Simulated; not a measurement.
Geometry relaxation, with input and output: CH5ClF2Si

System: CH5ClF2Si.
Method: RKS PBE0-D4/def2-SVP.

The input holds or restrains some coordinates. Figures and captions count atoms from 1; the log counts them from 0 in places.

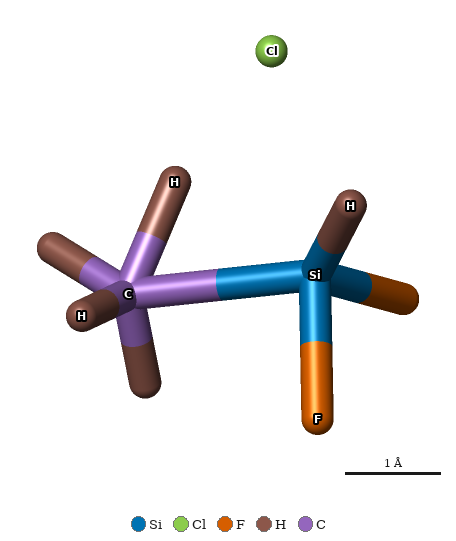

**Figure 1.** The input geometry (stick view, seen at a tilt). Bond lengths as drawn: C–H 1.09 to 1.31 Å, C–Si 2.09 Å, F–Si 1.59 to 1.62 Å and H–Si 1.43 Å.

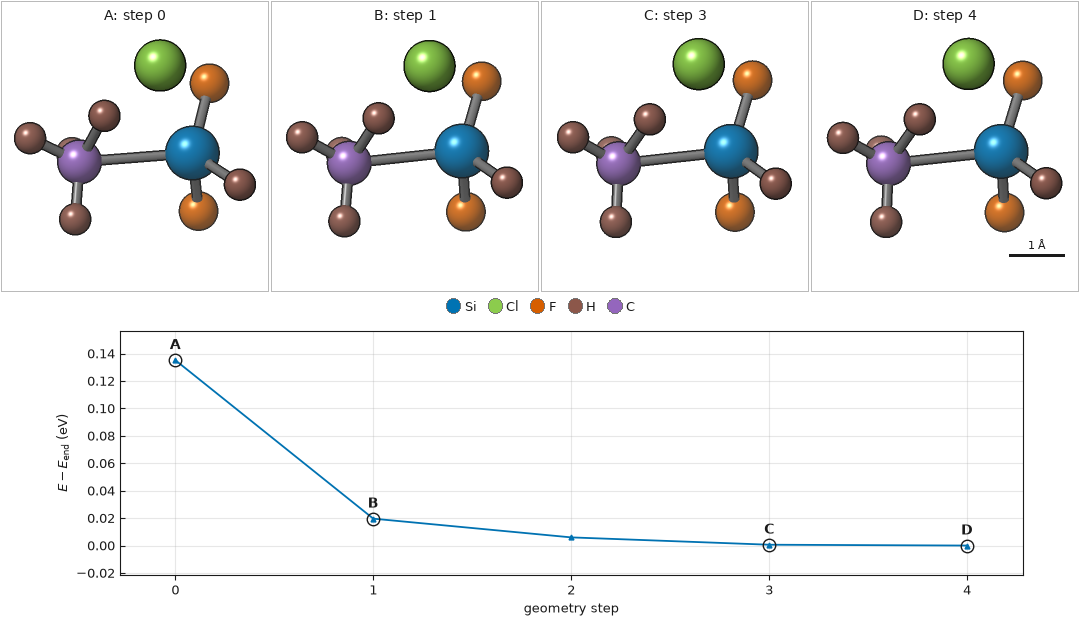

**Figure 2.** Frames of the restrained relaxation (ball-and-stick view, seen at a tilt) above the curves, on which the letters mark them (the first geometry is step 0 here and step 1 in the log).

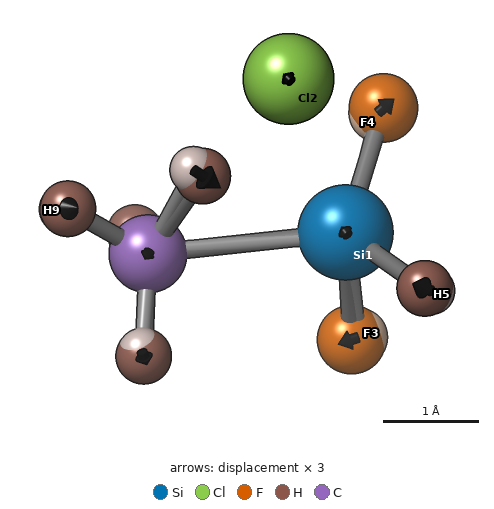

**Figure 3.** Start (faint) and end (solid) with the displacements as black arrows, magnified 3 times (ball-and-stick view, seen at a tilt). The two geometries are laid on each other by the best rigid fit. The atom that moves furthest after the best rigid fit is H6 (0.13 Å). Largest moves by element: H 0.13 Å, F 0.08 Å, Cl 0.05 Å, Si 0.05 Å, C 0.04 Å. Among the contacts that change: Si1–H5 1.428 → 1.464 Å, Si1–F4 1.588 → 1.601 Å, Si1–F3 1.618 → 1.626 Å, C7–H10 1.090 → 1.099 Å. Among the angles that change: Si1–C7–H9 143.6° → 136.5°, Si1–C7–H6 67.4° → 60.9°, F4–Si1–C7 106.0° → 110.5°. After 4 geometry steps the energy has fallen by 0.135 eV. Largest force component: 0.67 eV/Å at the start, 0.036 eV/Å at the end. (Atoms are counted from 1 in the order of the input.)

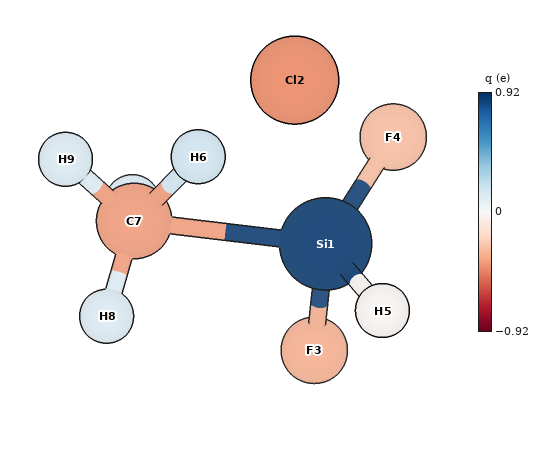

**Figure 4.** Mulliken charges, as the colour of each atom (ball-and-stick view, seen at a tilt; atoms are numbered from 1 in the order of the input; Mulliken charges depend strongly on the basis). By element: Si +0.88, Cl −0.40, F −0.35 to −0.30, H −0.02 to +0.18 and C −0.39 e.

These pictures come from the run below.

## The input
```yaml
crystal:
  periodic: [false, false, false]
  atoms:
    - {symbol: Si, position_ang: [-0.719100, 0.360000, -0.679500]}
    - {symbol: Cl, position_ang: [-0.010600, 2.142300, 1.062600]}
    - {symbol: F, position_ang: [-0.964400, -0.897800, -1.667000]}
    - {symbol: F, position_ang: [-2.068500, 0.213900, 0.144700]}
    - {symbol: H, position_ang: [-0.437000, 1.392900, -1.624800]}
    - {symbol: H, position_ang: [0.532300, 0.532100, 0.865800]}
    - {symbol: C, position_ang: [0.737600, -0.676300, 0.407800]}
    - {symbol: H, position_ang: [1.443200, -0.867900, -0.397100]}
    - {symbol: H, position_ang: [1.363500, -0.637400, 1.314400]}
    - {symbol: H, position_ang: [0.122900, -1.561700, 0.573000]}
basis:
  gaussian: {orbitals: def2-SVP}
hamiltonian: {xc: pbe0, dispersion: d4}
relax: {f_tol: 0.04, max_steps: 150, escape_saddle: false, constraints: [{distance: [0, 6]}, {distance: [1, 5]}, {distance: [0, 1]}, {distance: [5, 6]}]}
```

Run as:
```bash
dft run in.yaml --threads 8 --pin off --events-out ev --progress --plain --max-ram 19148MiB
```

## The program's output
```
Functional definition: PBE0
  name "PBE0"
  cite "Adamo & Barone, J. Chem. Phys. 110, 6158 (1999) doi:10.1063/1.478522"
  cite "Perdew, Burke & Ernzerhof, Phys. Rev. Lett. 77, 3865 (1996) doi:10.1103/PhysRevLett.77.3865"
  parent pbe
  parameter a = 0.25
  parameter kappa = 0.804
  parameter beta = 0.06672455060314922
  exchange = (1 - a)*pbe_x(kappa = kappa, mu = beta*pi^2/3) + a*exact_x
  correlation = pbe_c(beta = beta)
1052 factors; integrals over basis functions are off by at most 3.5e-4 eV
mean field evaluation 1: about -26924.0321 eV, gradient 5.1e1 eV
mean field evaluation 2: about -26921.8044 eV, gradient 6.3e1 eV
mean field evaluation 4: about -26928.9361 eV, gradient 1.4e0 eV
mean field evaluation 8: about -26928.9498 eV, gradient 2.8e-2 eV
mean field -26928.94977302 eV, -989.6206510607 hartree, gradient 1.7e-5 eV, S^2 0.000000; 0 other end points of the search recorded, 0 dependent functions left out
the calculation of the forces begins
reference -26928.94979668 eV, -989.6206519301 hartree; 30, 30 occupied and 73, 73 virtual orbitals, 1052 factors
relax step   1: F+E_penalty+E_count = -26929.12860516 eV  Δ(F+E_penalty+E_count) = +0.000e0 eV  max|allowed force component| = 6.731e-1 eV/Å  Δτ_max = 0.0000 Å  (26 SCF iters, accepted)
  distance Si 0 - C 6 held at 2.092394 Å   reaction = +1.0148e0 eV/Å
  distance Cl 1 - H 5 held at 1.710618 Å   reaction = +4.5471e-1 eV/Å
  distance Si 0 - Cl 1 held at 2.591038 Å   reaction = +3.6625e-1 eV/Å
  distance H 5 - C 6 held at 1.308489 Å   reaction = -2.5985e-1 eV/Å
these checks for a lower state are left out or cut short: starts, cluster_reference, orbital_swaps, neighbouring_geometries, increment
1052 factors; integrals over basis functions are off by at most 3.6e-4 eV
mean field evaluation 16: about -26928.9741 eV, gradient 5.6e0 eV
mean field -26929.06563724 eV, -989.6249089924 hartree, gradient 1.3e-5 eV, S^2 0.000000; 0 other end points of the search recorded, 0 dependent functions left out
the calculation of the forces begins
reference -26929.06566088 eV, -989.6249098611 hartree; 30, 30 occupied and 73, 73 virtual orbitals, 1052 factors
relax step   2: F+E_penalty+E_count = -26929.24416671 eV  Δ(F+E_penalty+E_count) = -1.156e-1 eV  max|allowed force component| = 2.578e-1 eV/Å  Δτ_max = 0.0972 Å  (29 SCF iters, accepted)
  distance Si 0 - C 6 held at 2.092394 Å   reaction = +5.8969e-1 eV/Å
  distance Cl 1 - H 5 held at 1.710618 Å   reaction = +4.3540e-1 eV/Å
  distance Si 0 - Cl 1 held at 2.591038 Å   reaction = +3.1871e-1 eV/Å
  distance H 5 - C 6 held at 1.308489 Å   reaction = -2.3712e-1 eV/Å
these checks for a lower state are left out or cut short: starts, cluster_reference, orbital_swaps, neighbouring_geometries, increment
1052 factors; integrals over basis functions are off by at most 3.6e-4 eV
mean field -26929.07895504 eV, -989.6253984123 hartree, gradient 1.0e-5 eV, S^2 0.000000; 0 other end points of the search recorded, 0 dependent functions left out
the calculation of the forces begins
reference -26929.07897864 eV, -989.6253992799 hartree; 30, 30 occupied and 73, 73 virtual orbitals, 1052 factors
relax step   3: F+E_penalty+E_count = -26929.25782156 eV  Δ(F+E_penalty+E_count) = -1.365e-2 eV  max|allowed force component| = 1.344e-1 eV/Å  Δτ_max = 0.0791 Å  (29 SCF iters, accepted)
  distance Si 0 - C 6 held at 2.092394 Å   reaction = +5.0946e-1 eV/Å
  distance Cl 1 - H 5 held at 1.710618 Å   reaction = +4.6182e-1 eV/Å
  distance Si 0 - Cl 1 held at 2.591038 Å   reaction = +3.1617e-1 eV/Å
  distance H 5 - C 6 held at 1.308489 Å   reaction = -1.9238e-1 eV/Å
these checks for a lower state are left out or cut short: starts, cluster_reference, orbital_swaps, neighbouring_geometries, increment
1052 factors; integrals over basis functions are off by at most 3.6e-4 eV
mean field evaluation 32: about -26929.0844 eV, gradient 7.9e-2 eV
mean field -26929.08444959 eV, -989.6256003334 hartree, gradient 1.2e-5 eV, S^2 0.000000; 0 other end points of the search recorded, 0 dependent functions left out
the calculation of the forces begins
reference -26929.08447316 eV, -989.6256011995 hartree; 30, 30 occupied and 73, 73 virtual orbitals, 1052 factors
relax step   4: F+E_penalty+E_count = -26929.26317264 eV  Δ(F+E_penalty+E_count) = -5.351e-3 eV  max|allowed force component| = 5.038e-2 eV/Å  Δτ_max = 0.0317 Å  (29 SCF iters, accepted)
  distance Si 0 - C 6 held at 2.092394 Å   reaction = +5.4282e-1 eV/Å
  distance Cl 1 - H 5 held at 1.710618 Å   reaction = +4.9552e-1 eV/Å
  distance Si 0 - Cl 1 held at 2.591038 Å   reaction = +2.8488e-1 eV/Å
  distance H 5 - C 6 held at 1.308489 Å   reaction = -1.2951e-1 eV/Å
these checks for a lower state are left out or cut short: starts, cluster_reference, orbital_swaps, neighbouring_geometries, increment
1052 factors; integrals over basis functions are off by at most 3.6e-4 eV
mean field -26929.08503075 eV, -989.6256216905 hartree, gradient 1.2e-5 eV, S^2 0.000000; 0 other end points of the search recorded, 0 dependent functions left out
the calculation of the forces begins
reference -26929.08505431 eV, -989.6256225564 hartree; 30, 30 occupied and 73, 73 virtual orbitals, 1052 factors
relax step   5: F+E_penalty+E_count = -26929.26378195 eV  Δ(F+E_penalty+E_count) = -6.093e-4 eV  max|allowed force component| = 3.645e-2 eV/Å  Δτ_max = 0.0166 Å  (30 SCF iters, accepted)
  distance Si 0 - C 6 held at 2.092394 Å   reaction = +5.6536e-1 eV/Å
  distance Cl 1 - H 5 held at 1.710618 Å   reaction = +4.9867e-1 eV/Å
  distance Si 0 - Cl 1 held at 2.591038 Å   reaction = +2.9845e-1 eV/Å
  distance H 5 - C 6 held at 1.308489 Å   reaction = -1.0720e-1 eV/Å
1052 factors; integrals over basis functions are off by at most 3.6e-4 eV
mean field -26929.08503075 eV, -989.6256216905 hartree, gradient 1.2e-5 eV, S^2 0.000000; 1 other end points of the search recorded, 0 dependent functions left out
the calculation of the forces begins
reference -26929.08505431 eV, -989.6256225564 hartree; 30, 30 occupied and 73, 73 virtual orbitals, 1052 factors
Total energy: -26929.26380552 eV, -989.6321915422 hartree
Atom 0 at    -0.733556     0.337615    -0.642355 Å, force     0.520540    -0.051821     0.450968 eV/Å
Atom 1 at    -0.021035     2.117229     1.100852 Å, force     0.068074    -0.671647    -0.293027 eV/Å
Atom 2 at    -0.896797    -0.933147    -1.644128 Å, force     0.001376    -0.020926    -0.009223 eV/Å
Atom 3 at    -2.122527     0.271012     0.151989 Å, force    -0.035812    -0.007404     0.023304 eV/Å
Atom 4 at    -0.370295     1.417133    -1.561691 Å, force    -0.002816    -0.003518     0.003403 eV/Å
Atom 5 at     0.467911     0.515020     0.754334 Å, force    -0.168267     0.566430     0.131722 eV/Å
Atom 6 at     0.754335    -0.709076     0.391439 Å, force    -0.363759     0.190658    -0.325147 eV/Å
Atom 7 at     1.435938    -0.901381    -0.447855 Å, force    -0.012571    -0.001295    -0.000270 eV/Å
Atom 8 at     1.375301    -0.540887     1.290766 Å, force    -0.006209    -0.002484     0.011324 eV/Å
Atom 9 at     0.110625    -1.573417     0.606550 Å, force    -0.000557     0.002006     0.006946 eV/Å
Dipole moment:     0.508949    -0.535338    -0.130300 e Å
```

## Trajectory as extended XYZ (Å, eV, eV/Å), 5 frames, from step=1 to step=5
```
10
Properties=species:S:1:pos:R:3:forces:R:3 step=1 energy=-26929.12861
Si   -0.7191    0.3600   -0.6795    0.6367  -0.7041   1.3541
Cl   -0.0106    2.1423    1.0626    0.1305  -0.7006  -0.2650
F    -0.9644   -0.8978   -1.6670    0.3806  -0.3619  -0.3378
F    -2.0685    0.2139    0.1447   -0.6237   0.3084   0.5410
H    -0.4370    1.3929   -1.6248    0.3055   0.6731  -0.3978
H     0.5323    0.5321    0.8658   -0.5169   0.5608  -0.2683
C     0.7376   -0.6763    0.4078   -0.3001   0.0741  -0.5028
H     1.4432   -0.8679   -0.3971    0.3117   0.0027  -0.3710
H     1.3635   -0.6374    1.3144    0.0634   0.3027   0.2108
H     0.1229   -1.5617    0.5730   -0.3877  -0.1553   0.0370
10
Properties=species:S:1:pos:R:3:forces:R:3 step=2 energy=-26929.24417
Si   -0.7448    0.3456   -0.6442    0.7452  -0.2366   0.5170
Cl    0.0101    2.1443    1.0612   -0.0085  -0.7347  -0.2130
F    -0.9207   -0.9174   -1.6489    0.1051  -0.1238  -0.1471
F    -2.1248    0.2260    0.1500   -0.1743   0.1961   0.2578
H    -0.3878    1.4219   -1.5595    0.0028   0.0973  -0.0811
H     0.4829    0.5241    0.7824   -0.2113   0.5708  -0.0256
C     0.7465   -0.6960    0.3900   -0.2065  -0.0487  -0.2080
H     1.4640   -0.8950   -0.4185   -0.0821   0.1087  -0.0751
H     1.3579   -0.5755    1.3080   -0.1052   0.1052  -0.0252
H     0.1167   -1.5780    0.5793   -0.0653   0.0659   0.0002
10
Properties=species:S:1:pos:R:3:forces:R:3 step=3 energy=-26929.25782
Si   -0.7310    0.3390   -0.6498    0.4106  -0.1035   0.5644
Cl   -0.0403    2.1096    1.1113    0.1433  -0.6371  -0.3409
F    -0.9271   -0.9447   -1.6310    0.0264   0.0652  -0.0130
F    -2.1067    0.2923    0.1739   -0.0213  -0.0398  -0.1060
H    -0.3502    1.4093   -1.5794   -0.0317  -0.0687   0.0519
H     0.4611    0.5154    0.7460   -0.1710   0.5774   0.1921
C     0.7561   -0.7074    0.3856   -0.2426   0.0711  -0.3067
H     1.4599   -0.8873   -0.4436   -0.0996   0.0199   0.1010
H     1.3582   -0.5398    1.3031   -0.0686  -0.0190  -0.1165
H     0.1198   -1.5863    0.5838    0.0544   0.1344  -0.0263
10
Properties=species:S:1:pos:R:3:forces:R:3 step=4 energy=-26929.26317
Si   -0.7362    0.3369   -0.6413    0.4717  -0.0976   0.4636
Cl   -0.0189    2.1198    1.0966    0.0634  -0.6755  -0.2917
F    -0.9116   -0.9345   -1.6420    0.0222   0.0067   0.0111
F    -2.1240    0.2701    0.1592    0.0296   0.0174  -0.0115
H    -0.3602    1.4113   -1.5622   -0.0232  -0.0060   0.0069
H     0.4679    0.5163    0.7526   -0.1696   0.5698   0.1361
C     0.7556   -0.7074    0.3894   -0.3384   0.1398  -0.3061
H     1.4484   -0.8908   -0.4449   -0.0491   0.0100   0.0459
H     1.3645   -0.5429    1.3002   -0.0342  -0.0128  -0.0504
H     0.1144   -1.5787    0.5924    0.0277   0.0481  -0.0039
10
Properties=species:S:1:pos:R:3:forces:R:3 step=5 energy=-26929.26378
Si   -0.7336    0.3376   -0.6424    0.5205  -0.0518   0.4510
Cl   -0.0210    2.1172    1.1009    0.0681  -0.6716  -0.2930
F    -0.8968   -0.9331   -1.6441    0.0014  -0.0209  -0.0092
F    -2.1225    0.2710    0.1520   -0.0358  -0.0074   0.0233
H    -0.3703    1.4171   -1.5617   -0.0028  -0.0035   0.0034
H     0.4679    0.5150    0.7543   -0.1683   0.5664   0.1317
C     0.7543   -0.7091    0.3914   -0.3638   0.1907  -0.3251
H     1.4359   -0.9014   -0.4479   -0.0126  -0.0013  -0.0003
H     1.3753   -0.5409    1.2908   -0.0062  -0.0025   0.0113
H     0.1106   -1.5734    0.6066   -0.0006   0.0020   0.0069
```

## Summary

| quantity | value |
| --- | --- |
| outcome | converged under the restraints of the input |
| total energy | −26929.2638 eV |
| mean-field energy | −26929.0851 eV |
| dispersion energy | −0.1788 eV |
| SCF solution under orbital rotations | stable |
| largest force (length of the vector) at the end, held atoms and coordinates included | 0.736 eV/Å |
| dipole moment | 3.60 D |
| hardware | 8 threads of Intel Xeon, 31 GiB of memory available, shared host |
| wall time | 3.2 s (CPU time 19 s) |
| peak memory | 0.25 GiB |
